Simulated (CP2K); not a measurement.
# C2H4O (oxirane): GFN1-xTB

What is the vertical electron affinity of C2H4O (oxirane) at GFN1-xTB? 

Program for the calculation: CP2K 2026.2.

4 further runs of the same task are left out: 4 that didn't finish.

**What is known from experiment.**

Oxirane is a three-membered ring of two CH$_2$ groups bridged by oxygen, with $C_{2v}$ symmetry; its $b$ axis is the twofold axis through the oxygen atom, its $a$ axis runs along the C–C direction, and its $c$ axis is normal to the ring [3]. The ground-state rotational constants of the main isotopologue, from millimetre and submillimetre spectra of the room-temperature gas, are $A = 25483.86273(9)$, $B = 22120.87303(7)$ and $C = 14097.82581(8)$ MHz in the A reduction, representation I$^r$ [1]. Figures in parentheses are one standard deviation in the last digits, here and below.

The same reduction and representation serve for two rarer species observed in natural abundance. With one $^{13}$C the constants are $A = 25291.99778(17)$, $B = 21597.97459(13)$ and $C = 13825.77925(14)$ MHz; with $^{18}$O they are $A = 23992.43450(20)$, $B = 22121.17197(14)$ and $C = 13628.24006(9)$ MHz [1]. Because oxygen lies on the $b$ axis, its substitution lowers $A$ and $C$ but leaves $B$ within 0.3 MHz of the main species.

Deuterated samples were synthesized, and their constants are given in the S reduction, representation III$^l$. For c-C$_2$H$_3$DO they are $A = 24252.67022(4)$, $B = 19905.49384(4)$ and $C = 13327.59208(5)$ MHz [2]. For c-CD$_2$CH$_2$O, with both deuterium atoms on one carbon, they are $A = 23062.78667(4)$, $B = 18013.45132(3)$ and $C = 12727.73591(3)$ MHz [3]. For the main species, changing the reduction or representation moves the constants by up to a few hundredths of a megahertz [1], far more than the fit uncertainties, so the convention has to be matched before the last digits are compared.

All these constants include zero-point vibration, which typically places them below the values for the static equilibrium structure by something of the order of 1%.

The dipole moment of the main isotopologue lies along $b$ and is 1.90 D [1][2][3]. All three papers take it from one earlier measurement, raised by 0.02 D to follow a newer reference value for the dipole of OCS.

Sources

[1] "Rotational spectroscopy of isotopic oxirane, $c$-C$_2$H$_4$O" (2022, arXiv:2201.09266)
[2] "Rotational spectroscopy of mono-deuterated oxirane ($c$-C$_2$H$_3$DO) and its detection towards IRAS 16293$-$2422 B" (2022, arXiv:2209.01414)
[3] "Rotational spectroscopy of oxirane-\textit{2,2}-$d_2$, $c$-CD$_2$CH$_2$O, and its tentative detection toward IRAS 16293$-$2422~B" (2023, arXiv:2304.12045)

This is context; the session makes no direct comparison.

## 1. The molecule

The species is C2H4O (7 atoms), meant as a singlet with charge 0. As SMILES, `C1CO1`. The shape is that of a PBE0-D4/def2-TZVP optimisation.

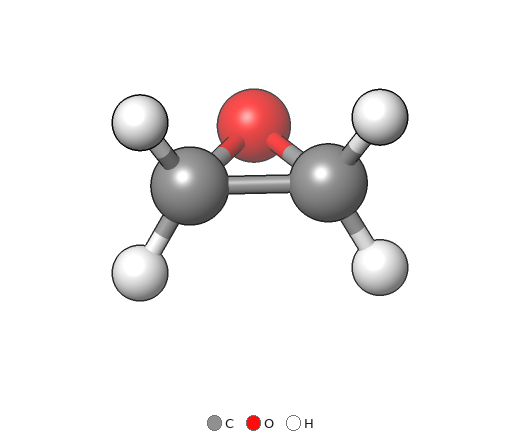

Viewed from a chosen angle; carbon grey, oxygen red, hydrogen white.

## 2. A single-point energy at GFN1-xTB

Input file calc.inp:

```
&GLOBAL
  PROJECT calc
  RUN_TYPE ENERGY
  PRINT_LEVEL MEDIUM
&END GLOBAL
&FORCE_EVAL
  METHOD QS
  &DFT
    CHARGE 0
    MULTIPLICITY 1
    &QS
      METHOD XTB
      EPS_DEFAULT 1.0E-10
      &XTB
        GFN_TYPE 1
        CHECK_ATOMIC_CHARGES F
      &END XTB
    &END QS
    &POISSON
      PERIODIC NONE
      POISSON_SOLVER ANALYTIC
    &END POISSON
    &SCF
      SCF_GUESS ATOMIC
      EPS_SCF 1.0E-07
      MAX_SCF 150
      ADDED_MOS 8
      &DIAGONALIZATION
        ALGORITHM STANDARD
      &END DIAGONALIZATION
      &MIXING
        METHOD BROYDEN_MIXING
        ALPHA 0.2
        NBUFFER 8
      &END MIXING
      &SMEAR ON
        METHOD FERMI_DIRAC
        ELECTRONIC_TEMPERATURE [K] 300
      &END SMEAR
    &END SCF
    &PRINT
      &MOMENTS
        PERIODIC F
        REFERENCE COM
        MAX_MOMENT 1
      &END MOMENTS
      &MO ON
        ENERGIES T
        OCCUPATION_NUMBERS T
        NDIGITS 6
        &EACH
          QS_SCF 0
        &END EACH
        ADD_LAST NUMERIC
      &END MO
      &HIRSHFELD OFF
      &END HIRSHFELD
    &END PRINT
  &END DFT
  &SUBSYS
    &CELL
      ABC [angstrom] 18.9 17.8 18.7
      PERIODIC NONE
    &END CELL
    &COORD
      C      8.756600     8.428350     9.034500
      C     10.011100     8.865450     9.635200
      O      9.021200     9.801850     9.251900
      H      8.741900     8.116550     7.993300
      H      7.982700     7.998150     9.665100
      H     10.158100     8.756050    10.706700
      H     10.917300     8.874450     9.034900
    &END COORD
  &END SUBSYS
&END FORCE_EVAL
```

Launch:

```bash
$ OMP_NUM_THREADS=1 cp2k.psmp calc.inp > calc.out
```

Output:

```text
CP2K| version string:                                       CP2K version 2026.2
[...]
 GLOBAL| Method name                                                        CP2K
[...]
 GLOBAL| Run type                                                         ENERGY
[...]
                             - Atoms:                                          7
[...]
                             - Spherical basis functions:                     20
[...]
 Number of electrons:                                                         18
[...]
     1 NoMix/Diag. 0.20E+00    0.0     0.74395383       -10.9210421290 -1.09E+01
[...]
    19 Broy./Diag. 0.20E+00    0.0     0.00000003       -11.0461502930 -3.86E-08
  *** SCF run converged in    19 steps ***
[...]
  Fermi energy:                                                -0.16707701796925
[...]
 TB_DIPOLE| Moment [Debye]          0.82884408      -2.63970653       0.18954275
 TB_DIPOLE| Derivative [a.u.]       0.00000000       0.00000000       0.00000000
[...]
 ENERGY| Total FORCE_EVAL ( QS ) energy [hartree]            -11.046150292963814
[...]
```

It took 0.26 s on 1 thread of Arm Neoverse V2, shared host.

## 3. The doublet anion at the same level

Input file molecule.inp:

```
&GLOBAL
  PROJECT molecule
  RUN_TYPE ENERGY
  PRINT_LEVEL MEDIUM
&END GLOBAL
&FORCE_EVAL
  METHOD Quickstep
  &DFT
    CHARGE -1
    MULTIPLICITY 2
    UKS T
    # Quickstep
    &QS
      METHOD XTB
      EPS_DEFAULT 1.0E-10
      &XTB
        GFN_TYPE 1
        CHECK_ATOMIC_CHARGES F
      &END XTB
    &END QS
    # cluster boundary conditions
    &POISSON
      PERIODIC NONE
      POISSON_SOLVER ANALYTIC
    &END POISSON
    &SCF
      SCF_GUESS ATOMIC
      EPS_SCF 1.0E-07
      MAX_SCF 150
      ADDED_MOS 8
      &DIAGONALIZATION
        ALGORITHM STANDARD
      &END DIAGONALIZATION
      &MIXING
        METHOD BROYDEN_MIXING
        ALPHA 0.2
        NBUFFER 8
      &END MIXING
      &SMEAR ON
        METHOD FERMI_DIRAC
        ELECTRONIC_TEMPERATURE [K] 300
        FIXED_MAGNETIC_MOMENT 1.0
      &END SMEAR
    &END SCF
    # extra output
    &PRINT
      &MOMENTS
        PERIODIC F
        REFERENCE COM
        MAX_MOMENT 1
      &END MOMENTS
      &MO ON
        ENERGIES T
        OCCUPATION_NUMBERS T
        NDIGITS 6
        &EACH
          QS_SCF 0
        &END EACH
        ADD_LAST NUMERIC
      &END MO
      &HIRSHFELD OFF
      &END HIRSHFELD
    &END PRINT
  &END DFT
  &SUBSYS
    # vacuum box
    &CELL
      ABC [angstrom] 18.9 17.8 18.7
      PERIODIC NONE
    &END CELL
    &COORD
      C      8.756600     8.428350     9.034500
      C     10.011100     8.865450     9.635200
      O      9.021200     9.801850     9.251900
      H      8.741900     8.116550     7.993300
      H      7.982700     7.998150     9.665100
      H     10.158100     8.756050    10.706700
      H     10.917300     8.874450     9.034900
    &END COORD
  &END SUBSYS
&END FORCE_EVAL
```

Launch:

```bash
$ OMP_NUM_THREADS=1 cp2k.psmp molecule.inp > molecule.out
```

Output:

```text
CP2K| version string:                                       CP2K version 2026.2
[...]
 GLOBAL| Method name                                                        CP2K
[...]
 GLOBAL| Run type                                                         ENERGY
[...]
                             - Atoms:                                          7
[...]
                             - Spherical basis functions:                     20
[...]
 Number of electrons:                                                         10
[...]
     1 NoMix/Diag. 0.20E+00    0.0     0.53044714       -10.8997769957 -1.09E+01
[...]
    42 Broy./Diag. 0.20E+00    0.0     0.00000004       -11.0485486243  2.04E-09
  *** SCF run converged in    42 steps ***
[...]
  Fermi energy:                                                 0.11576624400870
[...]
 TB_DIPOLE| Moment [Debye]          0.04895830      -0.15616756       0.01107104
 TB_DIPOLE| Derivative [a.u.]       0.00000000       0.00000000       0.00000000
[...]
 ENERGY| Total FORCE_EVAL ( QS ) energy [hartree]            -11.048548624349769
[...]
```

It took 0.3 s on 1 thread of Arm Neoverse V2, shared host.

## 4. Results

At GFN1-xTB:

```
                                                quantity         value
                             singlet C2H4O: total energy  -11.04615 Eh
singlet C2H4O: dipole moment (from atomic charges alone)        2.77 D
                              singlet C2H4O: HOMO energy     -12.57 eV
                              singlet C2H4O: LUMO energy      -3.65 eV
                            singlet C2H4O: HOMO–LUMO gap       8.92 eV
                        singlet C2H4O: dispersion energy  -3.07 kJ/mol
                             doublet anion: total energy  -11.04855 Eh
       doublet anion: HOMO energy (highest over α and β)       3.52 eV
        doublet anion: LUMO energy (lowest over α and β)       3.52 eV
                        doublet anion: dispersion energy  -3.07 kJ/mol
       vertical electron affinity (to the doublet anion)      0.065 eV
```

In words: At fixed nuclei the extra electron is bound by 0.07 eV (6.3 kJ/mol). A minimal valence basis can't be trusted even for the sign of an electron affinity. xTB total energies overstate such differences by several eV unless an empirical shift is taken off; none is applied here. The dipole (singlet C2H4O) comes from point charges on the atoms alone, without atomic dipoles, so it is partial. The HOMO (doublet anion) lies at positive energy, 3.52 eV: the electron is unbound at this level or held by a compact basis; values depend on the basis.
